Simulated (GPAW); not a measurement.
# Angle-resolved view of the (100) face of bcc Li (8-atom slab), part 3 of 3

Aim: the bands that angle-resolved photoemission would see on the (100) face of bcc Li (8-atom slab), and the vacuum level.

GPAW 26.7.0; DFT, PBEsol, PAW datasets of GPAW, plane waves, scalar-relativistic.

So far, work function, upper face (eV): step 2 (relaxing the atoms) 2.99.

**3. Bands by layer (continued)**

Peaks of A(k,E) at the labelled points: for each region the eleven nearest the zero at most, each over 6 % of that point's highest, and the highest may be left out; weight and spread sum the levels within three half widths or 0.3 eV, so near peaks share levels. Peaks of the spectral function, the first 40 of 53 rows:

```csv
point,weight on,E (eV),A (1/eV),weight near the peak,rms spread of levels (eV)
M,total,0.36,4.88,4,0.204
M,total,0.76,4.995,4,0.204
M,total,1.5,4.654,2,0
M,total,2.5,5.099,2,0
M,total,3.06,9.597,5,0.064
M,top,0.38,0.742,0.87,0.186
M,top,0.76,1.432,0.87,0.186
M,top,1.5,1.442,0.634,0
M,top,2.5,1.292,0.521,0
M,top,3.04,1.919,0.941,0.054
M,middle,0.36,2.589,1.522,0.174
M,middle,0.74,1.17,1.522,0.174
M,middle,1.52,1.63,0.701,0
M,middle,2.5,1.918,0.742,0
Γ,total,-3.4,2.592,2,0.164
Γ,total,-3.08,2.67,2,0.164
Γ,total,-2.5,2.42,1,0
Γ,total,-1.74,2.326,1,0
Γ,total,-0.84,2.286,1,0
Γ,total,0.08,2.277,1,0
Γ,total,1.02,2.268,1,0
Γ,total,2.16,2.358,1,0
Γ,total,2.7,2.372,1,0
Γ,top,-3.38,0.411,0.426,0.149
Γ,top,-3.08,0.743,0.426,0.149
Γ,top,-2.5,0.758,0.321,0
Γ,top,-1.74,0.627,0.267,0
Γ,top,-0.84,0.69,0.302,0
Γ,top,0.08,0.803,0.357,0
Γ,top,1.02,0.737,0.327,0
Γ,top,2.16,0.699,0.307,0
Γ,top,2.7,0.378,0.144,0
Γ,middle,-3.4,1.355,0.782,0.141
Γ,middle,-2.5,0.806,0.336,0
Γ,middle,-1.74,0.848,0.372,0
Γ,middle,-0.84,0.515,0.219,0
Γ,middle,0.08,0.561,0.247,0
Γ,middle,1.02,0.53,0.235,0
Γ,middle,2.16,0.441,0.192,0
Γ,middle,2.7,0.228,0.083,0
```

The planar mean, electrostatic potential oscillates, so the rows of the table below give means over windows of 1.78 Å about each position, cut where the curve ends. Its maxima inside the range that stand out by 2 % of the span (Å: eV): 7.4: 0.747, 9.2: 0.535, 10.9: 0.735, 12.6: 0.709, 14.4: 0.735, 16.1: 0.535, 17.9: 0.747. Its minima: 6.5: -1.66, 8.3: -1.29, 10.0: -1.32, 11.8: -1.30, 13.5: -1.30, 15.3: -1.32, 16.9: -1.29, 18.8: -1.66.

From the Fermi level. The planar mean, electrostatic potential by z; means over each step:

```csv
z (Å),"planar mean, electrostatic potential (eV)"
0.89,2.97
2.67,2.96
4.45,2.63
6.23,-0.198
8.01,-0.189
9.79,-0.266
11.57,-0.195
13.35,-0.201
15.13,-0.222
16.91,-0.220
18.69,-0.369
20.47,2.33
22.25,2.95
24.03,2.97
```

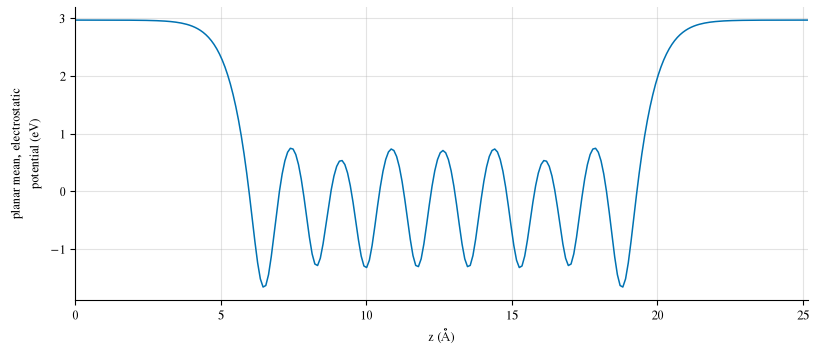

Planar mean, electrostatic potential, plotted against z.

The DOS has structure finer than the step of the table below, so its rows give means over 0.5 eV, whole bins alone (the curve runs from -4.7 to 2.8 eV). Peaks (eV: height): -0.70: 3.84, 0.50: 5.76, 1.30: 5.07, 2.40: 6.67.

The DOS by E, zero at the Fermi level; means over each step:

```csv
E (eV),DOS (states/eV/cell)
-4.0,1.0e-4
-3.5,0.232
-3.0,1.09
-2.5,1.72
-2.0,2.07
-1.5,2.65
-1.0,3.05
-0.5,3.32
0.0,4.24
0.5,5.14
1.0,3.45
1.5,3.14
2.0,1.66
2.5,5.34
```

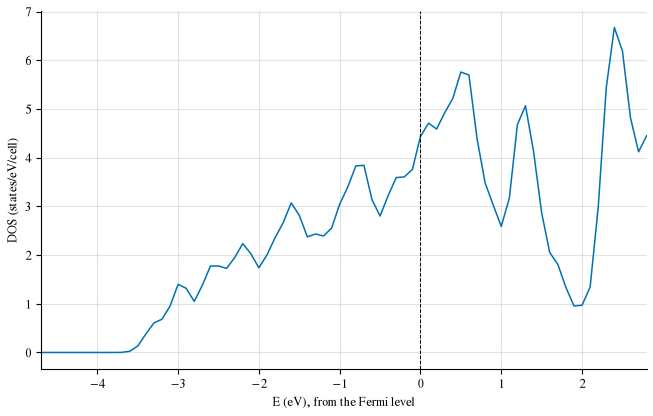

DOS, plotted against E.

Electrostatic potential energy averaged over the atom's compensation charge by atom:

```csv
atom,electrostatic potential energy averaged over the atom's compensation charge (eV)
Li1,-24.0
Li2,-23.2
Li3,-23.2
Li4,-23.2
Li5,-23.2
Li6,-23.2
Li7,-23.2
Li8,-24.0
```

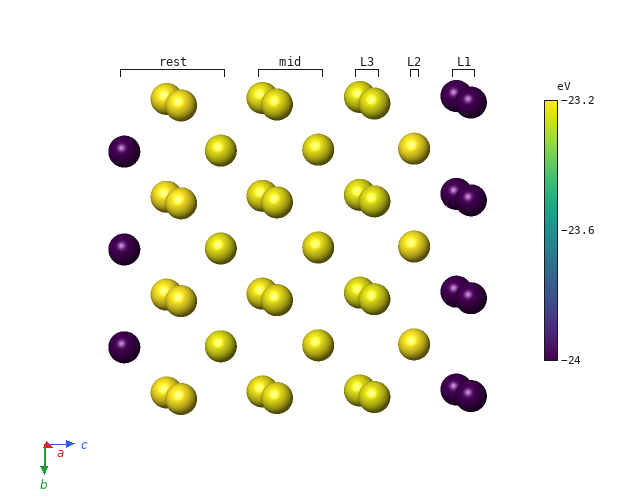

Atoms coloured by electrostatic potential energy averaged over the atom's compensation charge. 1×3×1 cells are drawn. Some periodic images of atoms are drawn too.

States with weight above 0.08 nearest the zero at M of the zone, within the window kept, -3.4 to 3.1 eV (levels that the program groups as degenerate share a row):

```csv
E (eV),"weight, total","weight, top","weight, middle"
0.36,2.00,0.26,1.15
0.76,2.00,0.61,0.37
1.51,2.00,0.63,0.70
2.50,2.00,0.52,0.74
3.01,2.00,0.57,0.58
```

States with weight above 0.08 nearest the zero at Γ of the zone, within the window kept, -3.4 to 3.1 eV (levels that the program groups as degenerate share a row):

```csv
E (eV),"weight, total","weight, top","weight, middle"
-3.41,1.00,0.12,0.59
-3.08,1.00,0.30,0.19
-2.51,1.00,0.32,0.34
-1.75,1.00,0.27,0.37
-0.83,1.00,0.30,0.22
0.09,1.00,0.36,0.25
1.02,1.00,0.33,0.23
2.17,1.00,0.31,0.19
2.71,1.00,0.14,0.08
```

States with weight above 0.08 nearest the zero at X of the zone, within the window kept, -3.4 to 3.1 eV (levels that the program groups as degenerate share a row):

```csv
E (eV),"weight, total","weight, top","weight, middle"
-1.07,2.00,0.27,1.19
-0.77,2.00,0.59,0.42
-0.27,2.00,0.56,0.82
0.21,2.00,0.59,0.62
2.27,2.00,0.88,0.10
```

The largest force component on a free atom is 0.029 eV/Å, so the atoms are at rest for these settings too.

**4. What came out**

| Quantity | Value |
| --- | --- |
| work function | 2.97 eV |
| states held at the top | 2.27 eV at X (44 % on each face) |

What this shows: The Fermi level of the (100) face of bcc Li (8-atom slab) lies 2.97 eV below the vacuum. 1 level of weight over 0.3 between −3.0 and 3.0 eV at the labelled points keeps to the outer layers (over 36 % in the top region, under 6 % in the middle), as surface states do (in so thin a slab a quantum-well level with a node in the middle can look the same); it lies at 2.27 eV (X), an empty state that only inverse or two-photon photoemission would see. Small or evenly spaced maxima in the DOS and spectra can be ripples of the k-mesh or the slab's few quantum-well levels. The slab's own atoms span 12.3 Å, so bulk bands appear as a few quantum-well levels, and states of the two faces can mix.

Measured cost of the runs behind these results (GPAW, PBEsol, Li, 8 atoms, cutoff 500 eV), all on 4 MPI ranks of Arm Neoverse V1, shared host:

| run | k-mesh | wall time |
| --- | --- | --- |
| relaxation | 8×8×1 | 28 s |
| SCF and bands | 10×10×1 | 39 s |

[Logs are printed without paths, hosts, clocks, repeated set-up lines and the standing remarks that a program may print on its own settings, such as how far it seeks lower states.]

[Hosts, paths, dates, database ids (printed as entryN), source tags and the programs' standing remarks are cut or masked in the printed files.]

[Maps of the electrostatic potential energy from the unnamed code leave out the sawtooth potential of an applied field or a dipole correction, so their vacuum need not be flat; work functions include it.]
